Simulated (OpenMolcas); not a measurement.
# Ni³⁺: multiconfigurational calculation

System: Ni³⁺, among 5 point charges of −1 e at 1.78 Å, trigonal bipyramid (D3h), axial distortion 1.08, whose field is part of the energies.
Method: state-averaged CASSCF, active space 7 electrons in the shell 3d, basis ANO-RCC-VDZP, DKH2 scalar Hamiltonian, spin-orbit coupling by RASSI with atomic mean-field integrals (OpenMolcas).

The input:
```
&GATEWAY
Coord
1

Ni 0.0 0.0 0.0
Basis=ANO-RCC-VDZP
Group=NoSym
NoMove
AngMom=0.0 0.0 0.0
AMFI
XField
5 Angstrom 0
1.780000 0.000000 0.000000 -1.000000
-0.890000 1.541525 0.000000 -1.000000
-0.890000 -1.541525 0.000000 -1.000000
0.000000 0.000000 1.922400 -1.000000
0.000000 0.000000 -1.922400 -1.000000
&SEWARD
&RASSCF
FileOrb=start.orb
Symmetry=1
Spin=4
nActEl=7 0 0
Inactive=9
Ras2=5
CIRoot=10 10 1
SDav=10
CIMx=300
Iter=120 100
PrWF=0.3
OrbListing=Nothing
MaxOrb=0
>>> COPY $Project.JobIph JOB001
&RASSCF
FileOrb=start.orb
Symmetry=1
Spin=2
nActEl=7 0 0
Inactive=9
Ras2=5
CIRoot=40 40 1
SDav=40
CIMx=300
Iter=120 100
PrWF=0.3
OrbListing=Nothing
MaxOrb=0
>>> COPY $Project.JobIph JOB002
&RASSI
NrOfJobIphs=2 10 40
1 2 3 4 5 6 7 8 9 10
1 2 3 4 5 6 7 8 9 10 11 12 13 14 15 16 17 18 19 20 21 22 23 24 25 26 27
28 29 30 31 32 33 34 35 36 37 38 39 40
IphNames
JOB001
JOB002
EJob
SpinOrbit
DIPRint=1.0
SOCoupling=1000.0
Subsets=2
Property=9
'ANGMOM' 1 'ANGMOM' 2 'ANGMOM' 3 'MLTPL  1' 1 'MLTPL  1' 2 'MLTPL  1' 3
'AMFI' 1 'AMFI' 2 'AMFI' 3
SOProperty=3
'ANGMOM' 1 'ANGMOM' 2 'ANGMOM' 3
```

The file start.orb holds starting orbitals from an earlier step. A driver script formed the levels outside the program, from RASSI's spin-orbit matrix and the active-space energies, averaged over the components of each term or state.

Output (extracts):
```
--- SEWARD ---
Basis set label: NI.ANO-RCC...5S4P2D1F.

      Electronic valence basis set:
      ------------------
      Associated Effective Charge  28.000000 au
      Associated Actual Charge     28.000000 au
      Nuclear Model: Point charge

      Shell  nPrim  nBasis  Cartesian Spherical Contaminant
         s      21       5        X
         p      15       4        X
         d      10       2                 X
         f       6       1                 X
                  Relativistic Douglas-Kroll-Hess integrals:
                    - DKH order of Hamiltonian: 2
                    - DKH order of Properties : 0
                  Atomic mean-field integrals
--- RASSCF ---
Wave function specifications:
      -----------------------------

      Number of closed shell electrons          18
      Number of electrons in active shells       7
      Max number of holes in RAS1 space          0
      Max nr of electrons in RAS3 space          0
      Number of inactive orbitals                9
      Number of active orbitals                  5
      Number of secondary orbitals              20
      Spin quantum number                      1.5
      State symmetry                             1
Orbital specifications:
      -----------------------

      Symmetry species                           1
                                                 a
      Frozen orbitals                            0
      Inactive orbitals                          9
      Active orbitals                            5
      RAS1 orbitals                              0
      RAS2 orbitals                              5
      RAS3 orbitals                              0
      Secondary orbitals                        20
      Deleted orbitals                           0
      Number of basis functions                 34
      Number of CSFs                            10
      Number of root(s) required                10
      Iter CI   SX   CI       RASSCF       Energy    max ROT     max BLB   max BLB  Level Ln srch  Step   QN
          iter iter root      energy       change     param      element    value   shift minimum  type update
 Nr of preliminary CI iterations:   1
      Total energies have been shifted. Add                -1000.00 au
        1   1    6    0  -520.85789133    0.00E+00  -1.63E-01*  12  25 1  6.46E-01*  0.00   0.00    SX    NO
        2   1    7    0  -521.16639858   -3.09E-01*  7.95E-02    7  20 1  4.30E-01*  0.00   0.00    SX    NO
        3   1    6    0  -521.20631189   -3.99E-02* -6.37E-02    9  22 1 -2.33E-01*  0.00   0.00    SX    NO
        4   1    7    0  -521.22813715   -2.18E-02* -4.75E-02    7  20 1  1.85E-01*  0.00   0.00    SX    NO
        5   1    6    0  -521.23692089   -8.78E-03*  1.91E-02    8  21 1 -1.40E-01*  0.00   0.56    LS   YES
        6   1    6    0  -521.25200381   -1.51E-02* -2.25E-03   12  25 1  1.08E-02*  0.00   1.10    QN   YES
        7   1    5    0  -521.25213008   -1.26E-04*  5.48E-05    8  21 1  8.94E-04*  0.00   0.98    QN   YES
        8   1    4    0  -521.25213034   -2.54E-07* -7.99E-06    7  20 1  9.55E-05   0.00   1.11    QN   YES
        9   1    3    0  -521.25213034   -4.07E-09   8.71E-07   12  25 1  1.81E-06   0.00   1.02    QN   YES
      Convergence after  9 iterations
       10   1    3    0  -521.25213034   -2.73E-12   8.71E-07   12  16 1 -1.98E-07   0.00   1.02    QN   YES
      Natural orbitals and occupation numbers for root  1
      sym 1:   1.181370   1.818630   1.000000   1.818630   1.181370
      Natural orbitals and occupation numbers for root  2
      sym 1:   1.500000   1.500000   1.000000   1.500000   1.500000
      Natural orbitals and occupation numbers for root  3
      sym 1:   1.500000   1.500000   1.000000   1.500000   1.500000
::    RASSCF root number  1 Total energy:  -1521.28606131
::    RASSCF root number  2 Total energy:  -1521.28429987
::    RASSCF root number  3 Total energy:  -1521.28429761
::    RASSCF root number  4 Total energy:  -1521.28170617
::    RASSCF root number  5 Total energy:  -1521.28170617
::    RASSCF root number  6 Total energy:  -1521.27464413
::    RASSCF root number  7 Total energy:  -1521.27464413
::    RASSCF root number  8 Total energy:  -1521.18639856
::    RASSCF root number  9 Total energy:  -1521.18377273
::    RASSCF root number 10 Total energy:  -1521.18377273
--- RASSCF ---
Wave function specifications:
      -----------------------------

      Number of closed shell electrons          18
      Number of electrons in active shells       7
      Max number of holes in RAS1 space          0
      Max nr of electrons in RAS3 space          0
      Number of inactive orbitals                9
      Number of active orbitals                  5
      Number of secondary orbitals              20
      Spin quantum number                      0.5
      State symmetry                             1
Orbital specifications:
      -----------------------

      Symmetry species                           1
                                                 a
      Frozen orbitals                            0
      Inactive orbitals                          9
      Active orbitals                            5
      RAS1 orbitals                              0
      RAS2 orbitals                              5
      RAS3 orbitals                              0
      Secondary orbitals                        20
      Deleted orbitals                           0
      Number of basis functions                 34
      Number of CSFs                            40
      Number of root(s) required                40
      Iter CI   SX   CI       RASSCF       Energy    max ROT     max BLB   max BLB  Level Ln srch  Step   QN
          iter iter root      energy       change     param      element    value   shift minimum  type update
 Nr of preliminary CI iterations:   1
      Total energies have been shifted. Add                -1000.00 au
        1   1    5    0  -521.11272816    0.00E+00   6.13E-03   11  24 1 -1.77E-02*  0.00   0.00    SX    NO
        2   1    6    0  -521.11295989   -2.32E-04* -3.63E-03    7  20 1 -1.67E-02*  0.00   0.00    SX    NO
        3   1    6    0  -521.11301825   -5.84E-05* -3.12E-03    8  21 1  1.11E-02*  0.00   0.00    SX    NO
        4   1    6    0  -521.11305341   -3.52E-05*  2.48E-03    8  21 1 -9.31E-03*  0.00   0.00    SX    NO
        5   1    6    0  -521.11307653   -2.31E-05* -1.10E-03    7  20 1  7.45E-03*  0.00   0.55    LS   YES
        6   1    4    0  -521.11311888   -4.24E-05* -7.60E-06   11  24 1 -3.54E-05   0.00   1.01    QN   YES
        7   1    3    0  -521.11311888   -1.44E-09  -3.45E-07    9  22 1 -3.32E-06   0.00   1.03    QN   YES
      Convergence after  7 iterations
        8   1    3    0  -521.11311888   -7.05E-12  -3.45E-07    9  22 1 -5.07E-07   0.00   1.03    QN   YES
      Natural orbitals and occupation numbers for root  1
      sym 1:   1.327972   1.625281   0.900377   1.627328   1.519042
      Natural orbitals and occupation numbers for root  2
      sym 1:   1.519040   1.627328   0.900376   1.625281   1.327975
      Natural orbitals and occupation numbers for root  3
      sym 1:   1.368127   1.500000   1.263745   1.500000   1.368127
::    RASSCF root number  1 Total energy:  -1521.18631606
::    RASSCF root number  2 Total energy:  -1521.18631606
::    RASSCF root number  3 Total energy:  -1521.18497866
::    RASSCF root number  4 Total energy:  -1521.18495202
::    RASSCF root number  5 Total energy:  -1521.18448148
::    RASSCF root number  6 Total energy:  -1521.18448148
::    RASSCF root number  7 Total energy:  -1521.18400893
::    RASSCF root number  8 Total energy:  -1521.18398526
::    RASSCF root number  9 Total energy:  -1521.18398526
::    RASSCF root number 10 Total energy:  -1521.15519017
::    RASSCF root number 11 Total energy:  -1521.15519017
::    RASSCF root number 12 Total energy:  -1521.15506185
::    RASSCF root number 13 Total energy:  -1521.15408101
::    RASSCF root number 14 Total energy:  -1521.15406724
::    RASSCF root number 15 Total energy:  -1521.15271141
::    RASSCF root number 16 Total energy:  -1521.15271141
::    RASSCF root number 17 Total energy:  -1521.15223993
::    RASSCF root number 18 Total energy:  -1521.15223993
::    RASSCF root number 19 Total energy:  -1521.14897344
::    RASSCF root number 20 Total energy:  -1521.14897344
::    RASSCF root number 21 Total energy:  -1521.14852282
::    RASSCF root number 22 Total energy:  -1521.14852282
::    RASSCF root number 23 Total energy:  -1521.14808840
::    RASSCF root number 24 Total energy:  -1521.14112589
::    RASSCF root number 25 Total energy:  -1521.14032130
::    RASSCF root number 26 Total energy:  -1521.14032130
::    RASSCF root number 27 Total energy:  -1521.13935182
::    RASSCF root number 28 Total energy:  -1521.13935182
::    RASSCF root number 29 Total energy:  -1521.05729660
::    RASSCF root number 30 Total energy:  -1521.05676870
--- RASSI ---
SPIN-FREE ENERGIES:
  (Shifted by EMIN (a.u.) =      -1521.2860613106)

 SF State       Relative EMIN(au)   Rel lowest level(eV)    D:o, cm**(-1)      L_eff

     1             0.0000000000        0.0000000000              0.0000         3.0
     2             0.0017614431        0.0479313099            386.5921         3.0
     3             0.0017637019        0.0479927730            387.0878         3.0
     4             0.0043551404        0.1185094082            955.8428         3.0
     5             0.0043551411        0.1185094269            955.8430         3.0
     6             0.0114171798        0.3106772895           2505.7813         3.0
     7             0.0114171820        0.3106773487           2505.7818         3.0
     8             0.0996627528        2.7119616601          21873.4459         1.0
    11             0.0997452547        2.7142066527          21891.5530         4.0
    12             0.0997452547        2.7142066527          21891.5530         4.0
    13             0.1010826549        2.7505991649          22185.0784         4.0
    14             0.1011092931        2.7513240266          22190.9248         4.0
    15             0.1015798262        2.7641278860          22294.1949         4.0
    16             0.1015798262        2.7641278860          22294.1949         4.0
    17             0.1020523782        2.7769866805          22397.9081         4.0
    18             0.1020760535        2.7776309189          22403.1042         4.0
    19             0.1020760535        2.7776309189          22403.1042         4.0
     9             0.1022885770        2.7834139777          22449.7477         1.0
    10             0.1022885784        2.7834140149          22449.7480         1.0
    20             0.1308711418        3.5611851885          28722.8956         3.4
    21             0.1308711424        3.5611852051          28722.8957         3.4
    22             0.1309994556        3.5646767840          28751.0572         3.4
    23             0.1319802984        3.5913668779          28966.3273         5.0
    24             0.1319940656        3.5917415017          28969.3489         5.0
    25             0.1333498981        3.6286355841          29266.9197         4.9
    26             0.1333498981        3.6286355841          29266.9197         4.9
    27             0.1338213813        3.6414652951          29370.3983         5.0
    28             0.1338213813        3.6414652951          29370.3983         5.0
    29             0.1370878701        3.7303509828          30087.3098         3.6
    30             0.1370878701        3.7303509828          30087.3098         3.6
    31             0.1375384932        3.7426130626          30186.2101         5.0
    32             0.1375384932        3.7426130626          30186.2101         5.0
    33             0.1379729075        3.7544340774          30281.5530         3.7
    34             0.1449354226        3.9438937652          31809.6484         2.0
    35             0.1457400082        3.9657876550          31986.2346         2.2
    36             0.1457400082        3.9657876550          31986.2346         2.2
    37             0.1467094857        3.9921684804          32199.0103         2.2
    38             0.1467094857        3.9921684804          32199.0103         2.2
    39             0.2287647078        6.2250048225          50208.0499         3.0
    40             0.2292926143        6.2393698923          50323.9120         3.0
Eigenvalues of complex Hamiltonian:
   -----------------------------------
  (Shifted by EMIN (a.u.) =      -1521.2860613106)

 SO State       Relative EMIN(au)   Rel lowest level(eV)    D:o, cm**(-1)     J-value

     1            -0.0038526294        0.0000000000              0.0000         1.7
     2            -0.0038526294        0.0000000000              0.0000         1.7
     3            -0.0037492799        0.0028122837             22.6826         4.4
     4            -0.0037492799        0.0028122837             22.6826         4.4
     5            -0.0026787396        0.0319431702            257.6390         4.0
     6            -0.0026787396        0.0319431702            257.6390         4.0
     7            -0.0009772978        0.0782417601            631.0624         2.6
     8            -0.0009772978        0.0782417601            631.0624         2.6
     9             0.0005593494        0.1200560590            968.3174         3.6
    10             0.0005593494        0.1200560590            968.3174         3.6
    11             0.0030776674        0.1885829828           1521.0243         2.5
    12             0.0030776674        0.1885829828           1521.0243         2.5
    13             0.0041256304        0.2170995084           1751.0256         3.1
    14             0.0041256304        0.2170995084           1751.0256         3.1
    15             0.0048431687        0.2366247215           1908.5071         3.4
    16             0.0048431687        0.2366247215           1908.5071         3.4
    17             0.0065042723        0.2818256532           2273.0772         2.0
    18             0.0065042723        0.2818256532           2273.0772         2.0
    19             0.0082243252        0.3286306754           2650.5852         2.2
    20             0.0082243252        0.3286306754           2650.5852         2.2
    21             0.0084110685        0.3337122203           2691.5706         2.2
    22             0.0084110685        0.3337122203           2691.5706         2.2
    23             0.0120779903        0.4334942475           3496.3669         1.9
    24             0.0120779903        0.4334942475           3496.3669         1.9
    25             0.0144794472        0.4988412178           4023.4258         1.8
    26             0.0144794472        0.4988412178           4023.4258         1.8
    27             0.0157182273        0.5325501416           4295.3066         2.1
    28             0.0157182273        0.5325501416           4295.3066         2.1
    29             0.0967140130        2.7365577510          22071.8268         3.8
    30             0.0967140130        2.7365577510          22071.8268         3.8
    31             0.0978359325        2.7670867364          22318.0597         3.1
    32             0.0978359325        2.7670867364          22318.0597         3.1
    33             0.0983152772        2.7801303680          22423.2636         2.4
    34             0.0983152772        2.7801303680          22423.2636         2.4
    35             0.0983656480        2.7815010282          22434.3188         1.9
    36             0.0983656480        2.7815010282          22434.3188         1.9
    37             0.0985738436        2.7871663184          22480.0124         4.2
    38             0.0985738436        2.7871663184          22480.0124         4.2
    39             0.0997687570        2.8196815696          22742.2656         4.4
    40             0.0997687570        2.8196815696          22742.2656         4.4
    41             0.1000158295        2.8264047547          22796.4917         1.7
Weights of the five most important spin-orbit-free states for each spin-orbit state.

 SO State  Total energy (au)           Spin-free states, spin, and weights
 -------------------------------------------------------------------------------------------------------
    1        -0.003853       2 1.5  0.4987    3 1.5  0.4985   18 0.5  0.0014   19 0.5  0.0014   27 0.5  0.0000
    2        -0.003853       2 1.5  0.4987    3 1.5  0.4985   18 0.5  0.0014   19 0.5  0.0014   27 0.5  0.0000
    3        -0.003749       1 1.5  0.7018    4 1.5  0.1445    5 1.5  0.1445    6 1.5  0.0031    7 1.5  0.0031
    4        -0.003749       1 1.5  0.7018    4 1.5  0.1445    5 1.5  0.1445    6 1.5  0.0031    7 1.5  0.0031
    5        -0.002679       1 1.5  0.6557    5 1.5  0.1584    4 1.5  0.1584    6 1.5  0.0115    7 1.5  0.0115
    6        -0.002679       1 1.5  0.6557    5 1.5  0.1584    4 1.5  0.1584    6 1.5  0.0115    7 1.5  0.0115
    7        -0.000977       2 1.5  0.4567    3 1.5  0.4560    6 1.5  0.0425    7 1.5  0.0425   13 0.5  0.0007
    8        -0.000977       2 1.5  0.4567    3 1.5  0.4560    6 1.5  0.0425    7 1.5  0.0425   13 0.5  0.0007
    9         0.000559       4 1.5  0.3081    5 1.5  0.3081    3 1.5  0.1036    2 1.5  0.1033    6 1.5  0.0869
   10         0.000559       4 1.5  0.3081    5 1.5  0.3081    3 1.5  0.1036    2 1.5  0.1033    6 1.5  0.0869
   11         0.003078       3 1.5  0.3512    2 1.5  0.3509    4 1.5  0.1439    5 1.5  0.1439    6 1.5  0.0046
   12         0.003078       3 1.5  0.3512    2 1.5  0.3509    4 1.5  0.1439    5 1.5  0.1439    6 1.5  0.0046
```

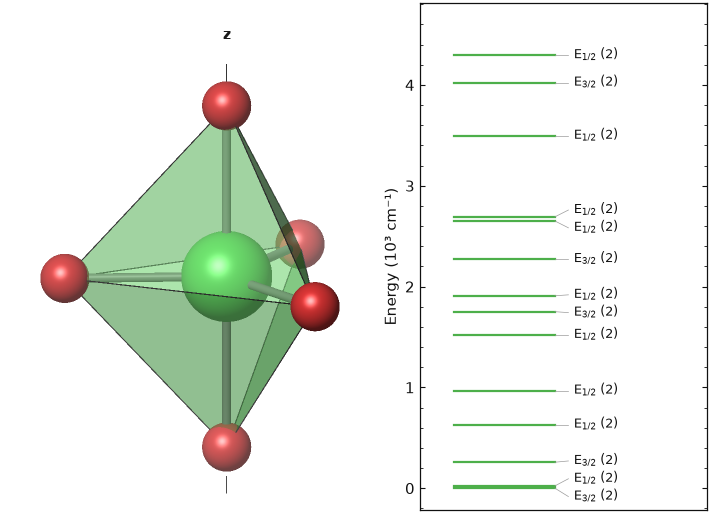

**Figure 1.** Ni³⁺ (3d⁷) among 5 point charges of −1 e at 1.78 Å, arranged as: trigonal bipyramid (D3h), axial distortion 1.08, with its levels. Labels give the representation in O, Td, D4 or D3 as the site allows (double group for half-integer spin) where it could be assigned and, in brackets, the degeneracy; spin-free states, where drawn, share the zero of the spin-orbit levels. The ground level is E₃/₂, a Kramers doublet, 100 % from states of spin multiplicity 4. Its principal g values are 0.00, 0.00 and 12.00, easy-axis. The next level lies at 23 cm⁻¹ (E₁/₂).

Summary:

| quantity | value |
| --- | --- |
| outcome | converged |
| energy of the lowest spin-free term | −1521.28606 hartree |
| energy of the lowest spin-orbit level | −1521.28991 hartree |
| largest spread among components of a term | 0.0 cm⁻¹ |
| hardware | 1 CPU thread, shared host |
| wall time | 7.4 s |

Remarks:

Without dynamic correlation the splittings between terms come out too large, often by 20 to 50 %. Caveats: point charges lack covalency, field too small at true ligand charges; small active space favours high spin, ground spin may be wrong.
